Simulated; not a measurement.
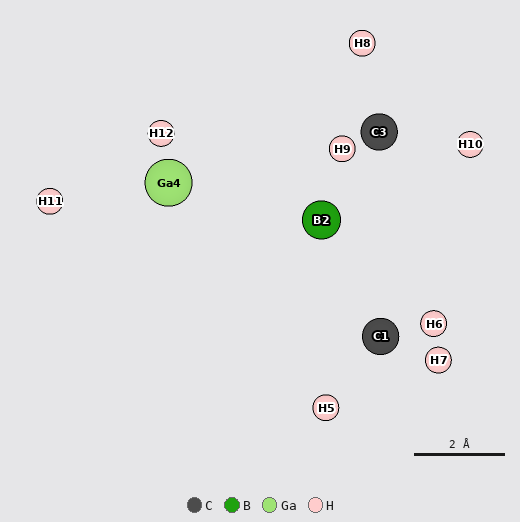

The structure (ball-and-stick view, seen at a tilt; atoms are numbered from 1 in the order of the input). Sticks are drawn by distance; a stretched bond gets none, so the picture shows separate pieces.

## Single-point calculation of C2H8BGa

System: C2H8BGa.
Method: RKS CAM-B3LYP-d3bjatm/aug-cc-pVTZ.

Some settings of this run were made unusual or wrong on purpose. The geometry comes from this level: PBE0-D4/def2-TZVP.

**What the program printed**
```
Functional definition: CAM-B3LYP
  name "CAM-B3LYP"
  cite "Yanai, Tew & Handy, Chem. Phys. Lett. 393, 51 (2004) doi:10.1016/j.cplett.2004.06.011"
  cite "Iikura, Tsuneda, Yanai & Hirao, J. Chem. Phys. 115, 3540 (2001) doi:10.1063/1.1383587"
  cite "Becke, Phys. Rev. A 38, 3098 (1988) doi:10.1103/PhysRevA.38.3098"
  cite "Lee, Yang & Parr, Phys. Rev. B 37, 785 (1988) doi:10.1103/PhysRevB.37.785"
  cite "Vosko, Wilk & Nusair, Can. J. Phys. 58, 1200 (1980) doi:10.1139/p80-159"
  parameter alpha = 0.19
  parameter beta = 0.46
  parameter omega = 0.33/bohr
  parameter ac = 0.81
  # Exact exchange under (alpha + beta erf(omega r))/r, Becke's under what is left of 1/r.
  exchange = (1 - alpha - beta)*b88_x + beta*b88_x_sr(omega) + alpha*exact_x + beta*exact_x_lr(omega)
  correlation = (1 - ac)*vwn5_c + ac*lyp_c
1620 factors; their error is unknown
700 factors; integrals over basis functions are off by at most 4.0e-5 eV
mean field evaluation 1: about -55215.2199 eV, gradient 3.2e1 eV
mean field evaluation 2: about -55039.1531 eV, gradient 1.6e2 eV
mean field evaluation 4: about -55219.4552 eV, gradient 1.9e1 eV
mean field evaluation 8: about -55221.6854 eV, gradient 1.1e0 eV
mean field evaluation 16: about -55221.8533 eV, gradient 1.1e-1 eV
mean field -55221.85335347 eV, -2029.3656800233 hartree, gradient 3.5e-5 eV, S^2 0.000000; 0 other end points of the search recorded, 0 dependent functions left out
reference -55221.85365066 eV, -2029.3656909451 hartree; 28, 28 occupied and 353, 353 virtual orbitals, 1620 factors
Total energy: -55222.04738318 eV, -2029.3728104838 hartree
```

This output came from the following input.

**The input**
```yaml
crystal:
  periodic: [false, false, false]
  atoms:
    - {symbol: C, position_ang: [-0.409495, 2.712091, -1.178359]}
    - {symbol: B, position_ang: [0.026887, 0.041650, 0.017848]}
    - {symbol: C, position_ang: [1.989700, -0.217367, 2.216240]}
    - {symbol: Ga, position_ang: [-1.970545, -3.111900, -1.293983]}
    - {symbol: H, position_ang: [-1.014796, 2.751751, -3.150744]}
    - {symbol: H, position_ang: [-1.991091, 3.514979, -0.084389]}
    - {symbol: H, position_ang: [1.180470, 4.011431, -0.920294]}
    - {symbol: H, position_ang: [1.661966, -1.738198, 3.571892]}
    - {symbol: H, position_ang: [3.778739, -0.689062, 1.257180]}
    - {symbol: H, position_ang: [2.337911, 1.549827, 3.235435]}
    - {symbol: H, position_ang: [-0.895084, -4.979750, -3.365363]}
    - {symbol: H, position_ang: [-4.694661, -3.845450, -0.305444]}
basis:
  gaussian: {orbitals: aug-cc-pVTZ}
hamiltonian: {xc: {name: CAM-B3LYP}, dispersion: d3bjatm}
```

Launch command:
```bash
dft run in.yaml --threads 4 --pin off --events-out ev --progress --plain --max-ram 10444MiB
```

**What the run reported**

```json
{"quantity": "outcome", "value": "converged"}
{"quantity": "total energy", "value": "−55222.0474 eV"}
{"quantity": "mean-field energy", "value": "−55221.8537 eV"}
{"quantity": "dispersion energy", "value": "−0.1937 eV"}
{"quantity": "SCF solution under orbital rotations", "value": "stable"}
{"quantity": "hardware", "value": "4 threads of AMD EPYC, 15 GiB of memory available, shared host"}
{"quantity": "wall time", "value": "6.5 s (CPU time 22 s)"}
{"quantity": "peak memory", "value": "1.2 GiB"}
```

**What went wrong**

A setting was made wrong on purpose: the coordinates are scaled as if typed in the wrong unit. The run converged all the same; its numbers are those of the faulty input and shouldn't be used.
